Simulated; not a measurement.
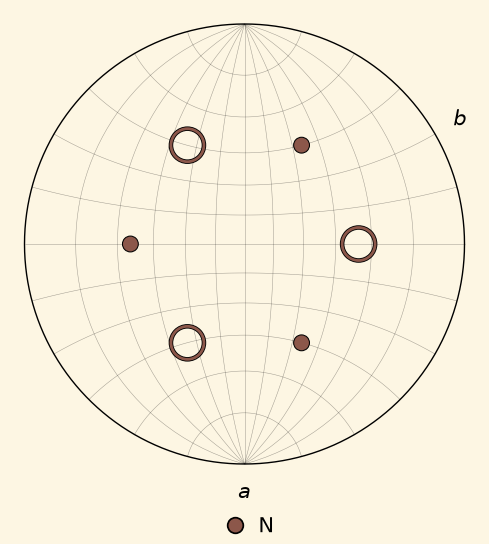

Crystal: GdThN2, the geometry relaxed at fixed volume with the program, DFT PBEsol, scalar-relativistic, plane waves, PAW. Directions from one thorium atom at (0, 0, 0) to its bonded neighbours, in stereographic projection down c (filled: above the plane of the page or in it, open: below). Symmetry computed with spglib at a tolerance of 0.002 Å; standard conventional cell.

Neighbours are counted up to 3.22 Å for N; other elements are left out.

```
Gd N Th
1.0
     3.56558    0.00000    0.00000
    -1.78279    3.08789    0.00000
     0.00000    0.00000   17.38872
Gd N Th
3 6 3
Direct
  0.66667 0.33333 0.83333
  0.33333 0.66667 0.16667
  0.00000 0.00000 0.50000
  0.00000 0.00000 0.75008
  0.33333 0.66667 0.91659
  0.66667 0.33333 0.08341
  0.00000 0.00000 0.24992
  0.33333 0.66667 0.41675
  0.66667 0.33333 0.58325
  0.00000 0.00000 0.00000
  0.66667 0.33333 0.33333
  0.33333 0.66667 0.66667
```

Q: How many neighbours are there, and at what angles?

A: 6: 6 N at 2.52 Å. Angles between bonds: 90° (12×), 180° (3×).

Q: What is the site's symmetry in the crystal?

A: Point group -3m (D3d), order 12: one threefold axis, three twofold axes, three mirror planes, an inversion centre. In R-3m, No. 166, hexagonal axes this is Wyckoff position 3a.

The PBEsol fixed-volume relaxation behind this (4 atoms in its input) took 43 s on 4 threads of Intel Xeon Platinum 8375C (Ice Lake), with a peak memory of 0.9 GiB. The command was `dft run input.yaml --threads 4 --pin off --max-ram 8192MiB --backend cpu --events-out ev --progress --plain --runs-dir out`. The host was shared, so the time is rough. The program was a development build.
